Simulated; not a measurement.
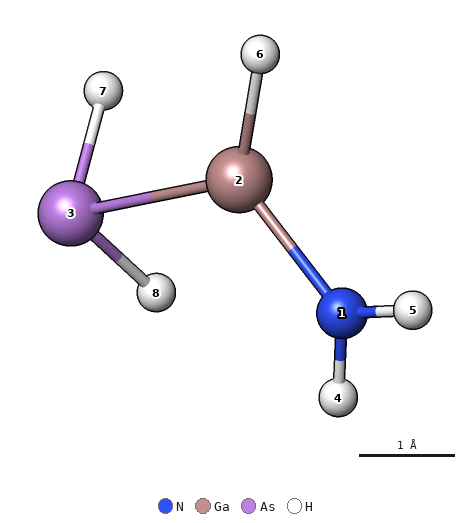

Figure 1. The input geometry (ball-and-stick view, seen at a tilt; atoms are numbered from 1 in the order of the input). Sticks mark near contacts. Bond lengths as drawn: As–Ga 2.42 Å, As–H 1.52 Å, Ga–H 1.56 Å, Ga–N 1.81 Å and H–N 1.01 Å.

GaAsNH5: molecular dynamics (part 1 of 2)

System: GaAsNH5.
Method: RKS r2SCAN/def2-SVP.

The geometry comes from this level: PBE0-D4/def2-TZVP. Figures and captions count atoms from 1; the log counts them from 0 in places.

## Input file
```yaml
crystal:
  periodic: [false, false, false]
  atoms:
    - {symbol: N, position_ang: [-1.219496, 0.782652, -0.786440]}
    - {symbol: Ga, position_ang: [0.315121, 0.675282, 0.176346]}
    - {symbol: As, position_ang: [1.545684, -1.401643, 0.081827]}
    - {symbol: H, position_ang: [-1.628641, 0.012588, -1.287254]}
    - {symbol: H, position_ang: [-1.785695, 1.612309, -0.843316]}
    - {symbol: H, position_ang: [0.790777, 1.966069, 0.921505]}
    - {symbol: H, position_ang: [1.713702, -1.418770, 1.594849]}
    - {symbol: H, position_ang: [0.268547, -2.228477, 0.142483]}
basis:
  gaussian: {orbitals: def2-SVP}
hamiltonian: {xc: {name: r2SCAN}}
md: {timestep: 2 fs, n_steps: 50, ensemble: nvt_langevin, temperature: 1000, initial_velocities: maxwell_boltzmann, friction: 0.01, seed: 223}
```

Launched with:
```bash
dft run in.yaml --threads 4 --pin off --events-out ev --progress --plain --max-ram 10444MiB
```

## What the program printed
```
Functional definition: r2SCAN
  name "r2SCAN"
  cite "Furness, Kaplan, Ning, Perdew & Sun, J. Phys. Chem. Lett. 11, 8208 (2020) doi:10.1021/acs.jpclett.0c02405"
  cite "Furness, Kaplan, Ning, Perdew & Sun, J. Phys. Chem. Lett. 11, 9248 (2020) doi:10.1021/acs.jpclett.0c03077"
  parent r2scan
  parameter k0 = 0.174
  parameter k1 = 0.065
  parameter a1 = 4.9479
  exchange = r2scan_x(k0 = k0, k1 = k1, a1 = a1)
  correlation = r2scan_c
1180 factors; their error is unknown
mean field evaluation 1: about -114767.2380 eV, gradient 6.4e1 eV
mean field evaluation 2: about -114724.7422 eV, gradient 1.3e2 eV
mean field evaluation 4: about -114774.9808 eV, gradient 8.9e0 eV
mean field evaluation 8: about -114775.1285 eV, gradient 2.1e-1 eV
mean field evaluation 16: about -114775.0600 eV, gradient 1.7e-4 eV
mean field -114775.05997037 eV, -4217.9056565814 hartree, gradient 4.3e-5 eV, S^2 0.000000; 0 other end points of the search recorded, 0 dependent functions left out
the calculation of the forces begins
reference -114775.05998114 eV, -4217.9056569772 hartree; 38, 38 occupied and 65, 65 virtual orbitals, 1180 factors
md step     0: t =     0.00 fs  T =   875.0 K  F+E_penalty+E_count = -114775.05997037 eV  E_kin = 0.904820 eV  (28 SCF iters)
these checks for a lower state are left out or cut short: starts, cluster_reference, orbital_swaps, neighbouring_geometries, increment
1180 factors; their error is unknown
mean field -114774.75069600 eV, -4217.8942909577 hartree, gradient 9.0e-6 eV, S^2 0.000000; 0 other end points of the search recorded, 0 dependent functions left out
the calculation of the forces begins
reference -114774.75070674 eV, -4217.8942913526 hartree; 38, 38 occupied and 65, 65 virtual orbitals, 1180 factors
md step     1: t =     2.00 fs  T =   691.0 K  F+E_penalty+E_count = -114774.75069600 eV  E_kin = 0.714566 eV  (30 SCF iters)
[... from here on the SCF iterations and repeated set-up lines of each step are left out, up to the last step ...]
md step     2: t =     4.00 fs  T =   378.2 K  F+E_penalty+E_count = -114774.46583725 eV  E_kin = 0.391056 eV  (30 SCF iters)
md step     3: t =     6.00 fs  T =   594.2 K  F+E_penalty+E_count = -114774.72542847 eV  E_kin = 0.614473 eV  (30 SCF iters)
md step     4: t =     8.00 fs  T =   580.0 K  F+E_penalty+E_count = -114774.72521787 eV  E_kin = 0.599807 eV  (29 SCF iters)
md step     5: t =    10.00 fs  T =   266.3 K  F+E_penalty+E_count = -114774.44163402 eV  E_kin = 0.275362 eV  (30 SCF iters)
md step     6: t =    12.00 fs  T =   305.3 K  F+E_penalty+E_count = -114774.40549484 eV  E_kin = 0.315687 eV  (30 SCF iters)
md step     7: t =    14.00 fs  T =   636.5 K  F+E_penalty+E_count = -114774.64391386 eV  E_kin = 0.658162 eV  (29 SCF iters)
md step     8: t =    16.00 fs  T =   638.3 K  F+E_penalty+E_count = -114774.77062339 eV  E_kin = 0.660013 eV  (29 SCF iters)
md step     9: t =    18.00 fs  T =   534.2 K  F+E_penalty+E_count = -114774.55862790 eV  E_kin = 0.552425 eV  (30 SCF iters)
md step    10: t =    20.00 fs  T =   506.0 K  F+E_penalty+E_count = -114774.61179235 eV  E_kin = 0.523295 eV  (30 SCF iters)
md step    11: t =    22.00 fs  T =   693.9 K  F+E_penalty+E_count = -114774.85970252 eV  E_kin = 0.717585 eV  (29 SCF iters)
md step    12: t =    24.00 fs  T =   603.6 K  F+E_penalty+E_count = -114774.85994323 eV  E_kin = 0.624209 eV  (29 SCF iters)
md step    13: t =    26.00 fs  T =   509.7 K  F+E_penalty+E_count = -114774.61246878 eV  E_kin = 0.527113 eV  (30 SCF iters)
md step    14: t =    28.00 fs  T =   468.6 K  F+E_penalty+E_count = -114774.61390156 eV  E_kin = 0.484544 eV  (30 SCF iters)
md step    15: t =    30.00 fs  T =   526.5 K  F+E_penalty+E_count = -114774.68109608 eV  E_kin = 0.544485 eV  (29 SCF iters)
md step    16: t =    32.00 fs  T =   400.4 K  F+E_penalty+E_count = -114774.57720846 eV  E_kin = 0.414097 eV  (29 SCF iters)
md step    17: t =    34.00 fs  T =   473.6 K  F+E_penalty+E_count = -114774.59359407 eV  E_kin = 0.489770 eV  (30 SCF iters)
md step    18: t =    36.00 fs  T =   513.7 K  F+E_penalty+E_count = -114774.59702997 eV  E_kin = 0.531221 eV  (30 SCF iters)
md step    19: t =    38.00 fs  T =   496.0 K  F+E_penalty+E_count = -114774.60269460 eV  E_kin = 0.512902 eV  (29 SCF iters)
md step    20: t =    40.00 fs  T =   633.1 K  F+E_penalty+E_count = -114774.64450143 eV  E_kin = 0.654638 eV  (30 SCF iters)
md step    21: t =    42.00 fs  T =   868.0 K  F+E_penalty+E_count = -114774.70250418 eV  E_kin = 0.897602 eV  (29 SCF iters)
md step    22: t =    44.00 fs  T =   857.5 K  F+E_penalty+E_count = -114774.70626885 eV  E_kin = 0.886728 eV  (29 SCF iters)
md step    23: t =    46.00 fs  T =   715.2 K  F+E_penalty+E_count = -114774.59066676 eV  E_kin = 0.739598 eV  (29 SCF iters)
md step    24: t =    48.00 fs  T =   757.3 K  F+E_penalty+E_count = -114774.55301721 eV  E_kin = 0.783087 eV  (29 SCF iters)
md step    25: t =    50.00 fs  T =   858.2 K  F+E_penalty+E_count = -114774.68182537 eV  E_kin = 0.887459 eV  (29 SCF iters)
md step    26: t =    52.00 fs  T =   649.4 K  F+E_penalty+E_count = -114774.44439074 eV  E_kin = 0.671533 eV  (29 SCF iters)
md step    27: t =    54.00 fs  T =   444.4 K  F+E_penalty+E_count = -114774.19684476 eV  E_kin = 0.459575 eV  (29 SCF iters)
md step    28: t =    56.00 fs  T =   513.5 K  F+E_penalty+E_count = -114774.31898607 eV  E_kin = 0.531006 eV  (30 SCF iters)
md step    29: t =    58.00 fs  T =   564.2 K  F+E_penalty+E_count = -114774.40452374 eV  E_kin = 0.583409 eV  (30 SCF iters)
md step    30: t =    60.00 fs  T =   406.1 K  F+E_penalty+E_count = -114774.18100872 eV  E_kin = 0.419977 eV  (30 SCF iters)
md step    31: t =    62.00 fs  T =   164.9 K  F+E_penalty+E_count = -114773.91116227 eV  E_kin = 0.170474 eV  (30 SCF iters)
md step    32: t =    64.00 fs  T =   335.6 K  F+E_penalty+E_count = -114774.05473860 eV  E_kin = 0.347045 eV  (30 SCF iters)
md step    33: t =    66.00 fs  T =   811.9 K  F+E_penalty+E_count = -114774.54410638 eV  E_kin = 0.839605 eV  (29 SCF iters)
md step    34: t =    68.00 fs  T =   775.3 K  F+E_penalty+E_count = -114774.41854580 eV  E_kin = 0.801722 eV  (30 SCF iters)
md step    35: t =    70.00 fs  T =   569.5 K  F+E_penalty+E_count = -114774.27172768 eV  E_kin = 0.588905 eV  (30 SCF iters)
md step    36: t =    72.00 fs  T =   673.8 K  F+E_penalty+E_count = -114774.39348090 eV  E_kin = 0.696748 eV  (29 SCF iters)
md step    37: t =    74.00 fs  T =   959.6 K  F+E_penalty+E_count = -114774.78171325 eV  E_kin = 0.992348 eV  (30 SCF iters)
md step    38: t =    76.00 fs  T =   868.9 K  F+E_penalty+E_count = -114774.56365945 eV  E_kin = 0.898523 eV  (29 SCF iters)
md step    39: t =    78.00 fs  T =   665.1 K  F+E_penalty+E_count = -114774.35674749 eV  E_kin = 0.687726 eV  (29 SCF iters)
md step    40: t =    80.00 fs  T =   713.8 K  F+E_penalty+E_count = -114774.28112731 eV  E_kin = 0.738095 eV  (30 SCF iters)
md step    41: t =    82.00 fs  T =   759.0 K  F+E_penalty+E_count = -114774.25030818 eV  E_kin = 0.784861 eV  (29 SCF iters)
md step    42: t =    84.00 fs  T =   673.1 K  F+E_penalty+E_count = -114774.18431775 eV  E_kin = 0.696000 eV  (29 SCF iters)
md step    43: t =    86.00 fs  T =   660.5 K  F+E_penalty+E_count = -114774.12825110 eV  E_kin = 0.682964 eV  (29 SCF iters)
md step    44: t =    88.00 fs  T =   758.1 K  F+E_penalty+E_count = -114774.23216491 eV  E_kin = 0.783954 eV  (29 SCF iters)
md step    45: t =    90.00 fs  T =   867.5 K  F+E_penalty+E_count = -114774.34840617 eV  E_kin = 0.897083 eV  (30 SCF iters)
md step    46: t =    92.00 fs  T =   837.4 K  F+E_penalty+E_count = -114774.32228368 eV  E_kin = 0.865958 eV  (30 SCF iters)
md step    47: t =    94.00 fs  T =   810.0 K  F+E_penalty+E_count = -114774.17325329 eV  E_kin = 0.837581 eV  (30 SCF iters)
md step    48: t =    96.00 fs  T =   969.5 K  F+E_penalty+E_count = -114774.36712061 eV  E_kin = 1.002567 eV  (30 SCF iters)
md step    49: t =    98.00 fs  T =   842.5 K  F+E_penalty+E_count = -114774.29096246 eV  E_kin = 0.871178 eV  (29 SCF iters)
these checks for a lower state are left out or cut short: starts, cluster_reference, orbital_swaps, neighbouring_geometries, increment
1180 factors; their error is unknown
mean field -114774.48687601 eV, -4217.8845957521 hartree, gradient 8.3e-6 eV, S^2 0.000000; 0 other end points of the search recorded, 0 dependent functions left out
the calculation of the forces begins
reference -114774.48688688 eV, -4217.8845961516 hartree; 38, 38 occupied and 65, 65 virtual orbitals, 1180 factors
1180 factors; their error is unknown
mean field evaluation 416: about -114774.5318 eV, gradient 3.8e0 eV
mean field -114774.48687601 eV, -4217.8845957521 hartree, gradient 9.1e-6 eV, S^2 0.000000; 1 other end points of the search recorded, 0 dependent functions left out
the calculation of the forces begins
reference -114774.48688688 eV, -4217.8845961516 hartree; 38, 38 occupied and 65, 65 virtual orbitals, 1180 factors
md step    50: t =   100.00 fs  T =   914.6 K  F+E_penalty+E_count = -114774.48687601 eV  E_kin = 0.945732 eV  (29 SCF iters)
```

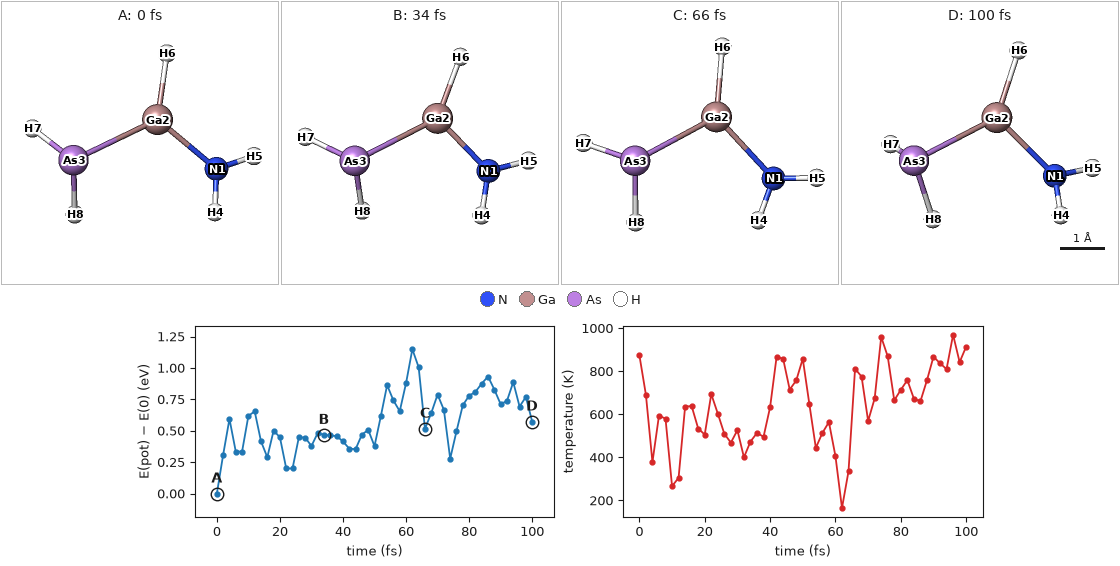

Figure 2. Frames of the molecular dynamics (ball-and-stick, seen at a tilt) above the curves, on which the letters mark them. The trajectory kept here has 51 frames over 100 fs. The temperature starts at 875 K, ranges from 165 to 970 K and averages 695 K over the second half. The potential energy ends 0.573 eV above its first value. After an unweighted best fit of the last frame on the first, the root-mean-square displacement is 0.28 Å.

```
Total energy: -114774.48688688 eV, -4217.8845961516 hartree
Atom 0 at    -1.444545     0.823885    -0.288718 Å, force     0.937130     1.301046     0.576931 eV/Å
Atom 1 at     0.444453     0.954568     0.106263 Å, force    -1.875262     0.587490    -1.266875 eV/Å
Atom 2 at     1.517454    -1.199719    -0.092649 Å, force    -1.677770    -0.398278     0.509696 eV/Å
Atom 3 at    -1.930051     0.117873    -0.825211 Å, force     0.262046    -0.580330     0.038418 eV/Å
Atom 4 at    -2.116657     1.607481    -0.191518 Å, force     0.790657    -0.363139     0.009611 eV/Å
Atom 5 at     1.030818     2.475070     0.182318 Å, force    -0.313376    -0.865468     0.277548 eV/Å
Atom 6 at     1.542610    -0.930170     1.391750 Å, force     0.572661    -0.081118     0.585987 eV/Å
Atom 7 at     0.034150    -1.783879     0.298911 Å, force     1.303913     0.399796    -0.731315 eV/Å
Dipole moment:    -0.170287     0.055101     0.013368 e Å
```

## Trajectory as extended XYZ (Å, eV, eV/Å), 25 of the 51 frames kept, from step=0 to step=50
```
8
Properties=species:S:1:pos:R:3:forces:R:3 step=0 time_fs=0.0 energy=-114775.05997 temperature=875.0
N    -1.2195    0.7827   -0.7864    0.4855  -0.0206   0.2887
Ga    0.3151    0.6753    0.1763   -0.0091   0.0047   0.0144
As    1.5457   -1.4016    0.0818    0.0306   0.0463  -0.0467
H    -1.6286    0.0126   -1.2873   -0.1896  -0.2940  -0.2136
H    -1.7857    1.6123   -0.8433   -0.2468   0.3241  -0.0425
H     0.7908    1.9661    0.9215   -0.0288  -0.0378  -0.0403
H     1.7137   -1.4188    1.5948   -0.0085  -0.0012   0.0301
H     0.2685   -2.2285    0.1425   -0.0334  -0.0216   0.0098
8
Properties=species:S:1:pos:R:3:forces:R:3 step=2 time_fs=4.0 energy=-114774.46584 temperature=378.2
N    -1.2600    0.7609   -0.7856    1.4378  -0.6525   0.6431
Ga    0.3362    0.6810    0.1823   -1.7967  -2.5134  -1.8987
As    1.5336   -1.4005    0.0769    2.8708   1.6565   0.8657
H    -1.6000   -0.0577   -1.2847   -0.2732   0.3313   0.0096
H    -1.8542    1.5751   -0.8159   -0.2566   0.0731  -0.1613
H     0.7169    1.8912    0.7692    0.9740   2.8125   1.4673
H     1.9373   -1.3804    1.6563   -0.8025  -0.2175  -1.4126
H     0.3187   -2.1177    0.0514   -2.1536  -1.4901   0.4869
8
Properties=species:S:1:pos:R:3:forces:R:3 step=4 time_fs=8.0 energy=-114774.72522 temperature=580.0
N    -1.2873    0.7390   -0.7876    2.1116  -0.9134   0.8830
Ga    0.3514    0.6842    0.1837   -1.3226   1.3192  -0.5449
As    1.5272   -1.3969    0.0725   -0.2002  -0.1397  -0.4310
H    -1.6206   -0.1116   -1.2343   -0.2194   0.2127   0.0259
H    -1.9324    1.5027   -0.8215   -0.4105   0.4656  -0.0729
H     0.7871    2.1633    0.7658   -0.1927  -1.0052  -0.2688
H     1.9875   -1.3752    1.5480   -0.6727  -0.2853  -0.2380
H     0.1502   -2.1801    0.0289    0.9064   0.3462   0.6468
8
Properties=species:S:1:pos:R:3:forces:R:3 step=6 time_fs=12.0 energy=-114774.40549 temperature=305.3
N    -1.2991    0.7222   -0.7760    0.7859  -0.5315   0.4017
Ga    0.3678    0.6885    0.1823   -1.4514   2.0961  -0.5266
As    1.5216   -1.3980    0.0681   -1.4531  -0.5336  -2.5681
H    -1.6879   -0.1388   -1.1977    0.3428   0.5533   0.3813
H    -2.0017    1.4695   -0.8608    0.6413  -0.2237   0.1987
H     0.8341    2.2992    0.7079   -0.4114  -1.8017  -0.4558
H     1.9440   -1.4109    1.4339    0.1247  -0.2547   2.0873
H     0.1037   -2.2060    0.0783    1.4212   0.6958   0.4814
8
Properties=species:S:1:pos:R:3:forces:R:3 step=8 time_fs=16.0 energy=-114774.77062 temperature=638.3
N    -1.2964    0.7101   -0.7463    0.9919  -0.2756   0.5437
Ga    0.3818    0.7007    0.1783   -1.6855   0.7520  -0.9533
As    1.5075   -1.4001    0.0571    1.3202   0.3279   0.7136
H    -1.7560   -0.1111   -1.1225    0.3276  -0.5423   0.0876
H    -1.9984    1.4309   -0.8743    0.3718   0.6361   0.2979
H     0.8521    2.1667    0.5603   -0.0416  -0.4166   0.0579
H     1.9276   -1.4826    1.5953   -0.5328   0.0565  -1.0545
H     0.2181   -2.1098    0.1692   -0.7518  -0.5380   0.3070
```

Timing: the run behind this (8 atoms in its input) needed 41 s (wall time) on 4 threads of Intel Xeon 6975P-C. The host was shared, and the program was a development build.
